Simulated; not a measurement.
The input:

```
crystal:
  lattice:
    - [3.8677060743, 0.0, 0.0]
    - [-1.9338530371, 3.3495317147, 0.0]
    - [0.0, 0.0, 28.8479340259]
  atoms:
    - { symbol: F, position: [0.8458741813, 0.1541258187, 0.5946414062] }
    - { symbol: Ca, position: [0.5121364111, 0.4878635889, 0.623203787] }
    - { symbol: F, position: [0.1790811684, 0.8209188316, 0.6514411576] }
    - { symbol: F, position: [0.5123799361, 0.4876200639, 0.7051854586] }
    - { symbol: Ca, position: [0.1790514076, 0.8209485924, 0.733408504] }
    - { symbol: F, position: [0.8457226867, 0.1542773133, 0.7620083331] }
basis:
  ecutwfc: 420
kpoints:
  mp_grid: { grid: [9, 9, 1] }
hamiltonian:
  xc: pbe
scf:
  occupations: { method: gaussian, width: 0.05 }
output:
  forces: true
  stress: true
  eigenvalues: true
  write_density: true
  write_potential: true
  elf: true
  volumetric_format: npy
efield:
  axis: 3
  dipole_correction: true
  ramp_width: 0.04
```

Command:
```bash
dft run input.yaml --threads 4 --pin off --max-ram 10240MiB --backend cpu --events-out ev --progress --plain --runs-dir out
```

What does the potential across the slab give for the band edges against vacuum?

From the vacuum level at the right face the ionisation potential is 8.09 eV and the electron affinity 1.49 eV; the left face gives the same. The slab's gap, their difference before rounding, is 6.60 eV. The two vacuum levels agree, so the slab has no net dipole along its normal. The outermost atoms are 4.8 Å apart, which leaves 24.0 Å of vacuum in a cell 28.8 Å high.

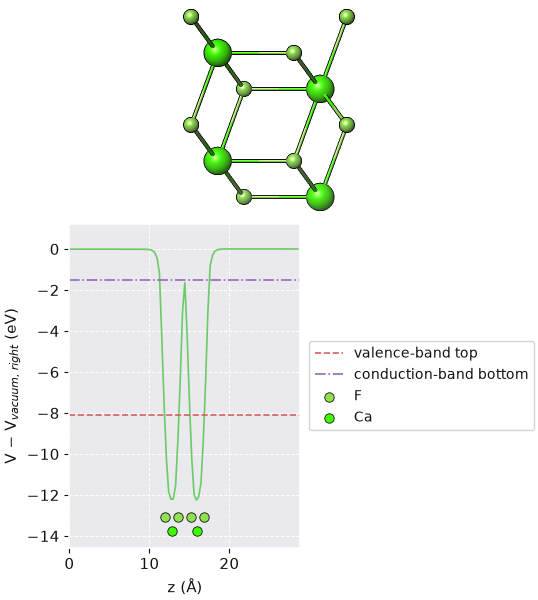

Plane-averaged electrostatic potential energy of an electron across the slab; circles at the bottom mark the heights of the atoms. The structure is drawn too.

Cost: the PBE single point behind this (6 atoms in its input) took 9.8 s (wall time) on 4 threads of Arm Neoverse V1, with a peak memory of 0.7 GiB. The host was shared, and the program was a development build.
